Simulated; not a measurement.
# BP: the best doping with electrons

BP, cubic, space group F4̄3m (No. 216), a = 4.538 Å, at 600 K. Bands from the unnamed code (LDA and spin–orbit coupling, 16 × 16 × 16 k-points) were interpolated to a fine mesh. The curves assume rigid bands and one relaxation time τ for all carriers. The run uses the measured cell.

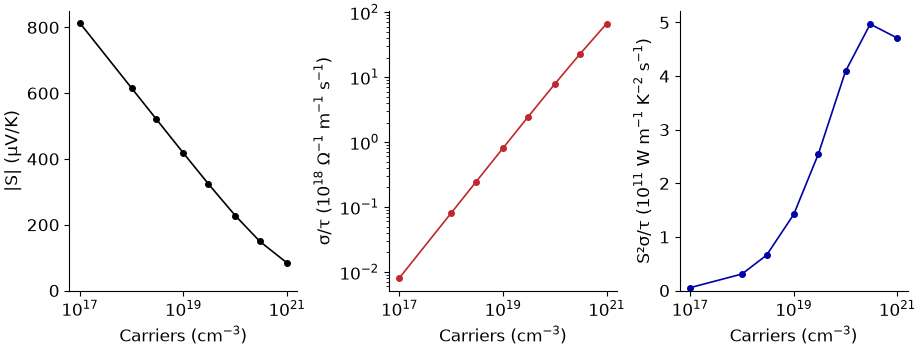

More electrons conduct better but lower |S|; S²σ weighs the two. Of the dopings shown, 3 × 10²⁰ cm⁻³ gives the largest S²σ/τ, 4.97 × 10¹¹ W m⁻¹ K⁻² s⁻¹, with |S| = 149 µV/K. To turn this into a power factor one needs τ, which these bands don't give: with τ = 10 fs it would be 50 µW cm⁻¹ K⁻². Dopants may not dissolve in such amounts.

Values given without a source come from calculations.

Measured cost of this study's runs, whether or not they are used above (unnamed code, LDA, spin-orbit, BP, 2 atoms, cutoff 420 eV), all on 4 threads of Arm Neoverse V2, shared host:

| run | k-mesh | dense mesh | runs | wall time |
| --- | --- | --- | --- | --- |
| SCF | 6×6×6 | – | 1 | 0.71 s |
| SCF | 10×10×10 | – | 1 | 1.8 s |
| SCF, dense-mesh levels and bands, from a saved state | 10×10×10 | 16×16×16 | 1 | 5 s |
| SCF and states at listed k-points, from a saved state | 10×10×10 | – | 3 | 1.9 to 3.3 s each |
